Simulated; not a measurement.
## Run report: Ga$_{27}$Sb$_{26}$, single-point calculation (part 1 of 2)

Ga$_{27}$Sb$_{26}$ (defect cell, 53 atoms in the cell), computed with DFT PBE, scalar-relativistic, plane waves, PAW, spin-polarised.

The structure derives from an entry of the Crystallography Open Database.

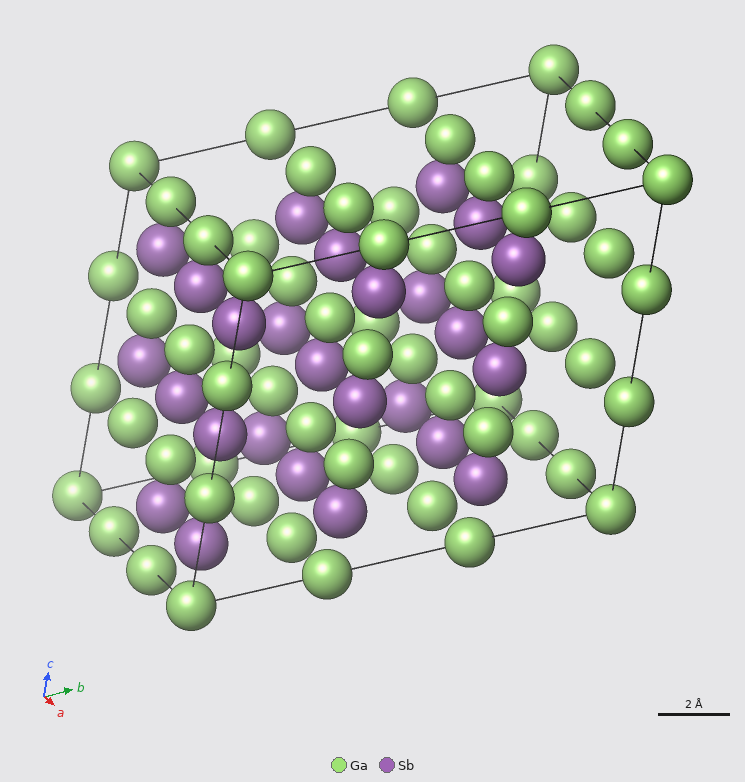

*The input geometry (spheres-only view of the cell of the calculation, seen slightly off an axis). An atom can appear more than once, as a periodic image.*

### Input
```yaml
crystal:
  lattice:
    - [0.0, 9.177, 9.177]
    - [9.177, 0.0, 9.177]
    - [9.177, 9.177, 0.0]
  atoms:
    - { symbol: Ga, position: [0.0036335484, 0.0020242107, 0.0023178048] }
    - { symbol: Ga, position: [0.0022625478, 0.0020448359, 0.3279751507] }
    - { symbol: Ga, position: [-0.0012780953, -0.0014012755, 0.6682515946] }
    - { symbol: Ga, position: [0.0022606352, 0.3264280537, 0.0025871775] }
    - { symbol: Ga, position: [-0.0003263278, 0.3341222561, 0.3338275976] }
    - { symbol: Ga, position: [-0.0001348948, 0.3337971086, 0.6662422818] }
    - { symbol: Ga, position: [-0.0010724556, 0.6677876624, -0.001404086] }
    - { symbol: Ga, position: [-0.0002334204, 0.6661927565, 0.3335518159] }
    - { symbol: Ga, position: [-0.0009696142, 0.6680263503, 0.6675994902] }
    - { symbol: Ga, position: [0.3272018043, 0.0015702747, 0.0021052319] }
    - { symbol: Ga, position: [0.3340930622, -0.0005679671, 0.3338501612] }
    - { symbol: Ga, position: [0.3340040099, -0.0004830368, 0.6658928392] }
    - { symbol: Ga, position: [0.3339391083, 0.3335029512, -0.0004243933] }
    - { symbol: Ga, position: [0.3333214751, 0.3333167505, 0.3333031461] }
    - { symbol: Ga, position: [0.3336222977, 0.333908178, 0.6663496415] }
    - { symbol: Ga, position: [0.334075918, 0.6655392654, -0.0004159009] }
    - { symbol: Ga, position: [0.3339817777, 0.6660739119, 0.333882258] }
    - { symbol: Ga, position: [0.3344664333, 0.6662969722, 0.6664328102] }
    - { symbol: Ga, position: [0.6678568177, -0.0012830039, -0.0009068328] }
    - { symbol: Ga, position: [0.6667102168, -0.0004913756, 0.333483451] }
    - { symbol: Ga, position: [0.6679434212, -0.0012588712, 0.6681372211] }
    - { symbol: Ga, position: [0.6665666521, 0.3333358138, -0.0004088561] }
    - { symbol: Ga, position: [0.6660805748, 0.3339986847, 0.333954411] }
    - { symbol: Ga, position: [0.6666039816, 0.3341861183, 0.6663720878] }
    - { symbol: Ga, position: [0.6681190864, 0.6679844876, -0.0013440855] }
    - { symbol: Ga, position: [0.6665244507, 0.6662889038, 0.334326826] }
    - { symbol: Ga, position: [0.6664905972, 0.6663054252, 0.6664537496] }
    - { symbol: Sb, position: [0.0838893316, 0.0838803584, 0.4148683137] }
    - { symbol: Sb, position: [0.0837868502, 0.0834930516, 0.7516264612] }
    - { symbol: Sb, position: [0.0837079849, 0.4144093379, 0.0837046571] }
    - { symbol: Sb, position: [0.0834289033, 0.4168246813, 0.4167269723] }
    - { symbol: Sb, position: [0.0834900122, 0.414483222, 0.7521349453] }
    - { symbol: Sb, position: [0.0839523459, 0.7513359428, 0.083453496] }
    - { symbol: Sb, position: [0.0838279173, 0.7516921519, 0.4142344021] }
    - { symbol: Sb, position: [0.0841400745, 0.7497170802, 0.749740959] }
    - { symbol: Sb, position: [0.4143102751, 0.0833788679, 0.0837342123] }
    - { symbol: Sb, position: [0.4170763805, 0.083377766, 0.4163820223] }
    - { symbol: Sb, position: [0.4145310366, 0.0835745603, 0.7516012097] }
    - { symbol: Sb, position: [0.4169761165, 0.4160766203, 0.0834020832] }
    - { symbol: Sb, position: [0.4165056922, 0.4166379547, 0.4167786042] }
    - { symbol: Sb, position: [0.4170460378, 0.4166966145, 0.7498519752] }
    - { symbol: Sb, position: [0.4147232208, 0.7510708116, 0.0836971917] }
    - { symbol: Sb, position: [0.4169736874, 0.7497665756, 0.4168841062] }
    - { symbol: Sb, position: [0.4169966991, 0.7498043405, 0.7498947719] }
    - { symbol: Sb, position: [0.7528450384, 0.0831669495, 0.0832962139] }
    - { symbol: Sb, position: [0.7517355304, 0.0836933769, 0.4146081867] }
    - { symbol: Sb, position: [0.7498140939, 0.083827225, 0.7501092433] }
    - { symbol: Sb, position: [0.7516425066, 0.4145059903, 0.0837338302] }
    - { symbol: Sb, position: [0.7500006928, 0.4168168805, 0.4168547423] }
    - { symbol: Sb, position: [0.750119218, 0.4167264093, 0.7498665876] }
    - { symbol: Sb, position: [0.7499561489, 0.7497556773, 0.0840078837] }
    - { symbol: Sb, position: [0.750048759, 0.7498067838, 0.4168642465] }
    - { symbol: Sb, position: [0.750056409, 0.7497970458, 0.7497722632] }
magnetization:
  spin_polarized: true
basis:
  ecutwfc: 420
  fft_grid_basis: typed
kpoints:
  mp_grid: { grid: [1, 1, 1] }
hamiltonian:
  xc: pbe
  pseudopotentials: { kind: paw }
scf:
  occupations: { method: gaussian, width: 0.05 }
  n_extra_bands: 19
output:
  forces: true
  stress: false
  eigenvalues: true
  bader: false
  write_density: false
  volumetric_format: npy
  populations: true
  band_densities:
    - { e_range: [-0.25, 0.25] }
    - { e_range: [-1.2, 0.0] }
    - { e_range: [0.0, 1.2] }
    - { e_range: [-0.03, 0.03] }
    - { e_range: [-0.39, -0.33] }
    - { e_range: [0.31, 0.45] }
    - { e_range: [0.66, 0.83] }
  dos:
    e_range: [-30, 8]
    de: 0.02
    method: { smearing: { sigma: 0.03, scheme: gaussian } }
    projected: { site_lists: { Ga: [Ga], Sb: [Sb] } }
checkpoint:
  read: start.run
  write: ck
  compress: false
  write_wavefunctions: false
  write_every: 100000
```

Launch command:
```bash
dft run input.yaml --threads 8 --pin off --max-ram 16384MiB --backend cpu --events-out ev --progress --plain --runs-dir out
```

### The program's output
```
Warning: checkpoint.read: spin seed differs: saved 0097be51708b…, current bb842403ecc0…; the loaded state replaces the seed-built initial guess (but the starting_ns of a DFT+U solve that opens without the state's occupation matrices), so the run may converge into the producing seed's basin, or, where the symmetry group that follows from this deck's starting moments and starting_ns does not hold the saved magnetisation, lose that magnetisation at its first build. Where atoms have moved since the state was saved, this difference can also decide whether moments are moved with them. A self-consistent run of this deck without the state starts from its starting moments and, under a DFT+U term, its starting_ns
scf.n_extra_bands = 19 over 371 filled bands (N_el = 741.0): the run solves 390 bands
Engine: dft, aarch64-unknown-linux-gnu
Pseudopotentials: kind: paw
Pseudopotential: Ga, paw, valence charge 13, recommended cutoff 420 eV (normal), Ga.paw
Pseudopotential: Sb, paw, valence charge 15, recommended cutoff 420 eV (normal), Sb.paw
Functional definition: PBE
  parameter kappa = 0.804
  parameter beta = 0.06672455060314922
  exchange = pbe_x(kappa = kappa, mu = beta*pi^2/3)
  correlation = pbe_c(beta = beta)
Crystal: 53 atoms, lattice volume = 1545.725 Å³
Basis set: ecut = 420 eV, 30395 PW (Γ), exchange–correlation on 180×180×180 points (8 copies of the dense FFT grid, shifted against one another)
Bands: 390, of which v1, the nominal top of the filled ones, is band 371 counted from 1 (370 counted from 0)
Symmetry: 1 space group operations
Space group: P1 (ITA 1), of the structure as read, at distance tolerance 1.2e-4 Å
k-points: 1
Non-local potential: Ga, projectors of the file, l = 0: 2, l = 1: 2, l = 2: 3, l = 3: 1
Non-local potential: Sb, projectors of the file, l = 0: 2, l = 1: 2, l = 2: 2, l = 3: 2
PAW form: soft (Blöchl's): semilocal exchange-correlation on the pseudo side does not see the compensation charge
PAW one-centre angular grid: Ga, 590 points (default); XC on 64 Gauss nodes
PAW one-centre angular grid: Sb, 590 points (default); XC on 64 Gauss nodes
Initial density: read from a saved state, or passed on in memory by an earlier SCF of this step, an earlier step, the calling program or the single point that the run made first
Stability of the state it starts from, as read at its close in the collinear treatment: not read negative (Ritz values of 1 − χ₀K, real part plus size of imaginary part, from 0.93 to 1.0, by its mixing steps under no symmetry); its run was given moments
Initial wavefunctions: pseudopotential atomic-orbital guess
Functional: x = pbe(κ = 0.804, μ = 0.2195149727645171), c = pbe(β = 0.06672455060314922)
iter 1 solved again at ethr=2.01e-7 eV; its pass at ethr=3.10e-3 eV (dr2=1.49e-3 eV) is discarded
SCF iter   1: F=—  HF=-270730.487453 eV  |F-HF|=—  |Δ(HF+E_count)|=         —  Δρ=5.80e-7 (↑5.80e-7 ↓5.74e-7)  dr2=3.72e-8  dr2_m=1.43e-11  M=-0.000 μB ∫|m|=0.000 μB  β_m=0.30  ethr=2.01e-7  ⟨swp⟩=4.0  Hψ=5026  notcnv=0
eigensolver tolerance schedule: the retry pair's looser diagonalisation over-reported the residual by 40081.59 of it (diagonalisation noise at an unbounded share of the residual, at the tolerance the schedule requests for it); recorded, not acted on — ethr = c·dr2/N_el stays at c = 1.0e-1
preconditioner: auto → Kerker (q_TF=auto, 2.414 Å⁻¹)  [metal: Δε(μ)=0.000 eV  Ē_g=11.483 eV  σ=0.050 eV  W_gap=0.00  n_scr=338 (ndim 8)  ℏωp=20.7 eV  f_vac=0.110  D(μ)=22.57/eV (n_scr^D=112)]
spin=Collinear: Kerker preconditioning applied to the charge; magnetization (m = ρ↑ − ρ↓) channel mixes plain (no charge-response kernel on spin).
SCF iter   2: F=—  HF=-270730.488072 eV  |F-HF|=—  |Δ(HF+E_count)|=   6.19e-4  Δρ=3.53e-7 (↑3.39e-7 ↓3.53e-7)  dr2=2.53e-8  dr2_m=1.23e-11  M=-0.000 μB ∫|m|=0.000 μB  β_m=0.34  ethr=5.02e-12  ⟨swp⟩=6.0  Hψ=3004  notcnv=0
SCF iter   3: F=-270730.488072 eV  HF=-270730.488072 eV  |F-HF|=1.80e-9  |Δ(HF+E_count)|=   2.56e-9  Δρ=2.90e-7 (↑2.81e-7 ↓2.90e-7)  dr2=2.02e-8  dr2_m=7.68e-12  M=-0.000 μB ∫|m|=0.000 μB  ethr=3.41e-12  ⟨swp⟩=1.0  Hψ=1568  notcnv=0
SCF 1 converged in 3 iterations: F = -270730.488072 eV  dr2 = 2.02e-8
  greatest PAW one-centre occupation: 0.995 electrons in one spin orbital (limit 2), on the Sb atom at site 27 (counted from 0), in its partial waves of l = 2
NSCF: frozen V_eff on 1 k-points
SCF converged after 3 iterations
Magnetization: -0.0000 μB (370.5000 up, 370.5000 down)
Absolute magnetization: 0.0000 μB (∫|ρ↑−ρ↓|, with the PAW one-centre terms)
Spin contamination: 0.0000 ħ² per cell (⟨S²⟩ above its minimum at these occupations)
Per-site moments (μB) at R_I (Å): [(1.3455559380805425e-7, 1.0961081764486926), (1.3871418638976935e-7, 1.0944054487608152), (-1.511121093163689e-7, 1.0879552903954568), (1.3924888419098632e-7, 1.0949652219662842), (-5.003363959506963e-7, 1.0899769459771689), (-4.860937346281601e-7, 1.0906662333765689), (-1.5352254957796742e-7, 1.0878288430331633), (-4.959261094055875e-7, 1.0900253396122275), (-1.4884615526987797e-7, 1.0882036178690868), (1.4336592477106585e-7, 1.0951254247652507), (-4.965858501113138e-7, 1.0904337607050132), (-4.87907027981469e-7, 1.0906505487151015), (-4.960249409485846e-7, 1.0903283282135519), (-7.294589290151326e-7, 1.0923148861710528), (-4.904868142063947e-7, 1.090914158439947), (-4.917151971930672e-7, 1.0904389027657344), (-4.969720922493775e-7, 1.0903257473516716), (-6.941611310717243e-7, 1.0905999932942718), (-1.47492113879865e-7, 1.088279888315444), (-4.875153474883168e-7, 1.091187046236728), (-1.489839041589269e-7, 1.088144934530312), (-4.830166274067465e-7, 1.0909975135287933), (-4.941967747931452e-7, 1.0909335326749858), (-6.914486022294237e-7, 1.0906765032061632), (-1.4858619976288153e-7, 1.087950301245147), (-6.969047607282971e-7, 1.0904793787777887), (-6.887812847968213e-7, 1.0905747777043806), (-1.7199163518470117e-7, 1.0937299450517148), (-1.761230646335295e-7, 1.0938252207598327), (-1.723385752068059e-7, 1.093424640234895), (-1.7836407356950654e-7, 1.0899769459771689), (-1.7909996420042031e-7, 1.09345204382268), (-1.744312122169706e-7, 1.0932823937841227), (-1.8064249521379943e-7, 1.0935530015573174), (-2.4230913008222056e-7, 1.0878288430331633), (-1.7588033798946714e-7, 1.0934011654065867), (-1.759027113271153e-7, 1.0904337607050132), (-1.7632262915835799e-7, 1.0941558093443504), (-1.7405581683874222e-7, 1.0903283282135519), (-1.7958616296047086e-7, 1.0903257473516716), (-3.1363093213081855e-7, 1.090855564582667), (-1.7636359007779608e-7, 1.0936624713628904), (-3.1897833537423595e-7, 1.0908151875992096), (-3.165233132250449e-7, 1.0905747777043806), (-1.7440977872619462e-7, 1.0936440545214683), (-1.7544566800876068e-7, 1.0942028624112865), (-2.346970547388496e-7, 1.0880596484962883), (-1.7529812056709324e-7, 1.0938366467557266), (-3.1458802133143826e-7, 1.0904793787777887), (-3.1050603722546886e-7, 1.0908205150274621), (-2.357783573548618e-7, 1.088279888315444), (-3.116194582892707e-7, 1.0909499812862269), (-2.3651758478917353e-7, 1.087950301245147)]
Free energy (F): -270730.488072 eV
Harris-Foulkes:  -270730.488072 eV  (|F-HF|=1.80e-9)
Internal energy: -270730.459862 eV  (E = F + TS)
E sigma→0 (E₀):  -270730.473967 eV
Entropy (-TS):   -0.028209 eV (-0.532 meV/atom)
Fermi energy:    7.706715 eV
--- Per-component energies (eV) ---
  E_band       = -6951.983273
  E_kinetic    = 8542.287849
  E_local      = -105597.008001  (includes V_loc(G=0)·N_el)
  E_nonlocal   = 20908.991869
  E_hartree    = 48643.118697
  E_xc         = -5458.669740
  E_vxc        = -4060.816217  (∫ρ·V_xc dr)
  E_paw        = -172696.951933  (= ΣΔE_a)
  E_vpaw       = -24031.679388  (= ΣTr[D̂ρ^β])
  E_aug_tail   = -0.002657  (compensation charges beyond the density's cutoff)
  E_ewald      = -65072.225946
  E_smearing   = -0.028209  (= −TS)
  E_closure    = -0.000000  (closes the sum)
  Σ components = -270730.488072   (vs F -270730.488072, Δ=0.00e0)
```

Time and hardware: the run behind this (53 atoms in its input, 3 SCF iterations) took 73 s on 8 threads of Arm Neoverse N1, with a peak memory of 5.4 GiB. The host was shared, and the program was a development build.
